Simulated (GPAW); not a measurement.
# Energy-loss spectra of GaAs at finite momentum

What would EELS show for GaAs at finite q?

Calculated with GPAW 26.7.0; DFT, RPBE, plane-wave PAW (GPAW data sets), scalar-relativistic, RPA, finite momentum transfer.

### 1. The structure

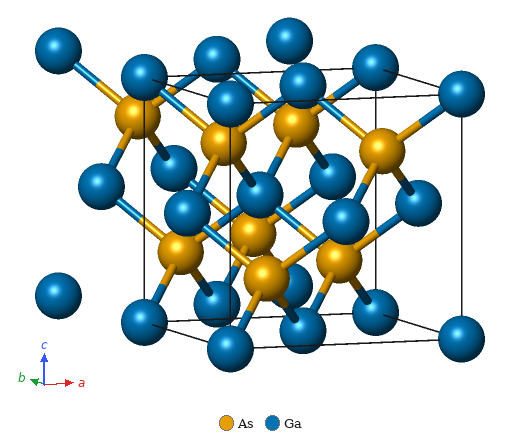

Start, viewed slightly off an axis; arsenic orange, gallium blue. 1×2×1 cells are drawn. This picture shows the conventional cell, with its axes. Bonds to atoms that aren't drawn are left out. Some periodic images of atoms are drawn too.

### 2. Ground state

First the ground state: is it a metal or has it a gap?

This step: DFT, RPBE, plane-wave PAW (GPAW data sets), scalar-relativistic, ground state (GPAW 26.7.0).

File gs.py:

```python
from ase import Atoms
from ase.dft.bandgap import bandgap
from gpaw import GPAW, PW, FermiDirac

atoms = Atoms(['As', 'Ga'],
              cell=[[0.00000000, 2.82685000, 2.82685000],
                    [2.82685000, 0.00000000, 2.82685000],
                    [2.82685000, 2.82685000, 0.00000000]],
              scaled_positions=[[0.75000000, 0.75000000, 0.75000000],
                                [0.00000000, 0.00000000, 0.00000000]],
              pbc=[True, True, True])
atoms.calc = GPAW(mode=PW(500), xc='RPBE', kpts={'size': (7, 7, 7), 'gamma': True},
                  occupations=FermiDirac(0.05), maxiter=150, txt='gs.txt')
print('energy (eV)', atoms.get_potential_energy())
print('Fermi level (eV)', atoms.calc.get_fermi_level())
print('valence electrons', atoms.calc.get_number_of_electrons())
print('gap (eV)', bandgap(atoms.calc, output=None)[0])
print('direct gap (eV)', bandgap(atoms.calc, direct=True, output=None)[0])
atoms.calc.write('gs.gpw')
```

The run is started by

```
$ OMP_NUM_THREADS=1 python gs.py
```

Numbers of over 12 decimals in the logs are rounded to 6 here.

Output:

```text
__  _  _
 | _ |_)|_||  |
 |__||  | ||/\| - 26.7.0

Versions:
  Python: 3.12.14
  ASE:    3.29.0
  Numpy:  2.5.5
  Scipy:  1.18.1
  Libxc:  7.0.0

Input parameters:
  mode=PW(ecut=500.0),
  kpts=MonkhorstPack(size=(7, 7, 7), gamma=True),
  maxiter=150,
  occupations=Occupations(name='fermi-dirac', width=0.05, fixmagmom=False),
  xc=XC(name='RPBE')

Diagonalizing LCAO Hamiltonian
Converting LCAO to pw mode

[...]
|          1 |         5.031 |     1.999 |
|          2 |         5.031 |     1.999 |
[...]
|          6 |         8.829 |     0.000 |
|          7 |         8.829 |     0.000 |

Gap: 0.709 eV
Transition (v -> c):
  (s=0, k=0, n=3, [0.00, 0.00, 0.00]) -> (s=0, k=0, n=4, [0.00, 0.00, 0.00])
No difference between direct/indirect transitions

--- standard output ---
energy (eV) -7.514760
Fermi level (eV) 5.413318
valence electrons 8.0
gap (eV) 0.708604
direct gap (eV) 0.708604
[key lines of the parts left out:]
Converged in 8 steps
Free energy:      -7.514764
dipole moment: (-10.915451, -10.915451, -10.915451)  # |e|*Ang
```

Run time: 5.5 s. Hardware: 1 thread of Arm Neoverse V1, shared host; peak memory 0.13 GiB.

Read-outs, printed or worked out from the files:

* energy: -7.515 eV
* Fermi energy: 5.413 eV
* gap on the k-mesh: 0.7086 eV
* direct gap on the mesh: 0.7086 eV
* electrons: 8

There is a gap, 0.71 eV on this mesh (points off the mesh can give less).

### 3. Bands for the response

At the fixed density, many empty bands are solved on the mesh of the response, since the spectrum sums over them.

This step: DFT, RPBE, plane-wave PAW (GPAW data sets), scalar-relativistic, bands at fixed density (GPAW 26.7.0).

File nscf.py:

```python
from ase.dft.bandgap import bandgap
from gpaw import GPAW, FermiDirac

calc = GPAW('gs.gpw').fixed_density(kpts={'size': (16, 16, 16), 'gamma': True}, nbands=34, convergence={'bands': 28},
                                    occupations=FermiDirac(0.001), txt='nscf.txt')
print('gap (eV)', bandgap(calc, output=None)[0])
print('direct gap (eV)', bandgap(calc, direct=True, output=None)[0])
print('top band over the Fermi level (eV)', min(calc.get_eigenvalues(kpt=k)[27] for k in range(len(calc.get_ibz_k_points()))) - calc.get_fermi_level())
calc.write('full.gpw', mode='all')
```

The run is started by

```
$ OMP_NUM_THREADS=1 python nscf.py
```

Output:

```text
Diagonalizing LCAO Hamiltonian
Converting LCAO to pw mode
convergence criteria:
- Maximum integral of absolute [eigenst]ate change: 4e-08 eV^2 / valence electron
maximum number of iterations: 150

SCF iterations
|iter     |      energy | eigst |  dens |
|iter:   1||             | +3.56 |       |
|iter:   2||             | +1.83 |       |
|iter:   3||             | -0.20 |       |
[...]
|iter:   7||             | -5.93 |       |
|iter:   8||             | -6.94 |       |
|iter:   9||             | -7.53c|       |
SCF steps: 9
  __  _  _
 | _ |_)|_||  |
 |__||  | ||/\| - 26.7.0

Versions:
  Python: 3.12.14
  ASE:    3.29.0
  Numpy:  2.5.5
  Scipy:  1.18.1
  Libxc:  7.0.0

Input parameters:
  mode=PW(ecut=500.0),
  convergence={'bands': 28},
  gpts=array([21, 21, 21]),
  kpts=MonkhorstPack(size=(16, 16, 16), gamma=True),
  maxiter=150,
  nbands=34,
  occupations=Occupations(name='fermi-dirac', width=0.001, fixmagmom=False),
  parallel={},
  xc=XC(name='RPBE')

--- standard output ---
gap (eV) 0.708604
direct gap (eV) 0.708604
top band over the Fermi level (eV) 27.890855
```

The job ended after 1.9 min (1 thread; peak memory 0.26 GiB).

### 4. Loss at finite momentum

At finite momentum transfer the loss function −Im 1/ε shows plasmons and single-particle transitions.

This step: DFT, RPBE, plane-wave PAW (GPAW data sets), scalar-relativistic, RPA, finite momentum transfer (GPAW 26.7.0).

File eels.py:

```python
import numpy as np
from gpaw.response.df import DielectricFunction

df = DielectricFunction('full.gpw', frequencies={'type': 'nonlinear', 'domega0': 0.03, 'omega2': 8},
                        ecut=50,
                        eta=0.1,
                        nbands=28,
                        txt='df.txt')
for i, q_c in enumerate([[0.1250000000, 0.0000000000, 0.0000000000], [0.2500000000, 0.0000000000, 0.0000000000], [0.5000000000, 0.0000000000, 0.0000000000]]):
    df.get_eels_spectrum(xc='RPA', q_c=np.array(q_c), filename=f'eels_{i}.csv')
```

The run is started by

```
$ OMP_NUM_THREADS=1 python eels.py
```

Output:

```text
Using integrator: PointIntegrator
NonLinearFrequencyDescriptor(from 0.000 to 46.201 eV, 455 points)
Nonperiodic BCs:  [False False False]
Using integrator: PointIntegrator
NonLinearFrequencyDescriptor(from 0.000 to 46.201 eV, 455 points)
Nonperiodic BCs:  [False False False]

Calculating chi0 body with:
    Ground state adapter containing:
    Number of spins: 1
    Number of kpoints: 4096
    Number of irreducible kpoints: 145
    Number of completely occupied states: 4
    Number of partially occupied states: 4

    Linear response parametrization:
    q_c: [0.125, 0.0, 0.0]
    Number of frequency points: 455
    Planewave cutoff: 50.0
    Number of bands: 28
    Number of planewaves: 37
    Broadening (eta): 0.1

Integrating chi0 body.

Symmetries of q_c:
    Direct symmetries (Uq -> q): 6
    Indirect symmetries (TUq -> q): 0
In total 6 allowed symmetries.

816 groups of equivalent kpoints. 80.078125% reduction.

Integral kind: spectral function
```

Wall time 67 s (1 thread); peak memory 0.24 GiB.

Numbers from this step:

```
centre of weight of the strongest loss peak in the window : 16.91 eV
```

The loss function −Im 1/ε(q,E) has structure finer than the step of the table below, so its rows give means over 2.5 eV, whole bins alone (the curve runs from 0 to 27.8 eV). Peaks (eV: height): q = 0.24 Å⁻¹ 16.34: 3.19; q = 0.48 Å⁻¹ 17.94: 3.19; q = 0.96 Å⁻¹ 21.89: 2.15.

The momentum lies along (-0.58, 0.58, 0.58); shown as far as the bands summed reach, 28 eV; sum at mesh points, not converged in k. Table of loss function −Im 1/ε(q,E) by energy loss; means over each step:

| energy loss (eV) | q = 0.24 Å⁻¹ | q = 0.48 Å⁻¹ | q = 0.96 Å⁻¹ |
| --- | --- | --- | --- |
| 2.5 | 0.0222 | 0.0105 | 0.00657 |
| 5.0 | 0.0760 | 0.0652 | 0.0524 |
| 7.5 | 0.157 | 0.143 | 0.112 |
| 10.0 | 0.325 | 0.295 | 0.205 |
| 12.5 | 0.706 | 0.592 | 0.372 |
| 15.0 | 2.15 | 1.54 | 0.638 |
| 17.5 | 2.89 | 2.74 | 1.22 |
| 20.0 | 1.30 | 1.62 | 1.62 |
| 22.5 | 0.498 | 0.696 | 1.79 |
| 25.0 | 0.319 | 0.376 | 0.706 |

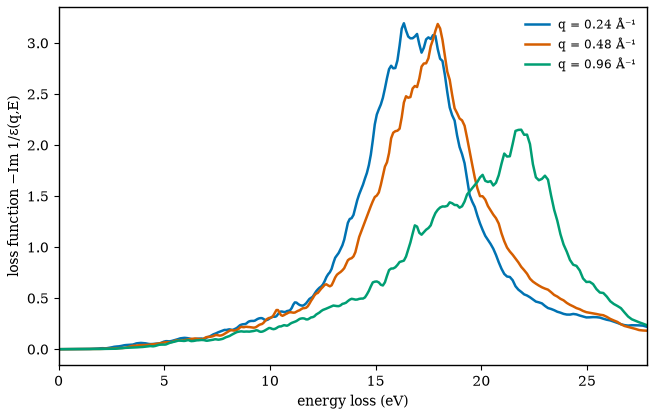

Loss function −Im 1/ε(q,E), plotted against energy loss.

### 5. Results

* centre of weight of the strongest loss peak in the window (loss at finite momentum, q = 0.24 per Å): 16.9 eV

In words: At q = 0.24 Å⁻¹ the loss function has distinct maxima near 16.3 eV and 17.8 eV. Heights and fine structure depend on the k-mesh and the broadening typed. The window ends at 28 eV, and stronger loss can lie above it. Excitons are missing, and the RPBE gap sets the onset of loss too low as a rule. Besides steps told in other documents, this task had 1 run with a known fault of program or setting; those not told in a step above aren't shown.

[Machine, clock and banner lines and Python warnings are left out of the logs.]

[Logs are printed without paths, hosts, clocks, repeated set-up lines and the standing remarks that a program may print on its own settings, such as how far it seeks lower states.]

[Hosts, paths, dates, database ids (printed as entryN), source tags and the programs' standing remarks are cut or masked in the printed files.]
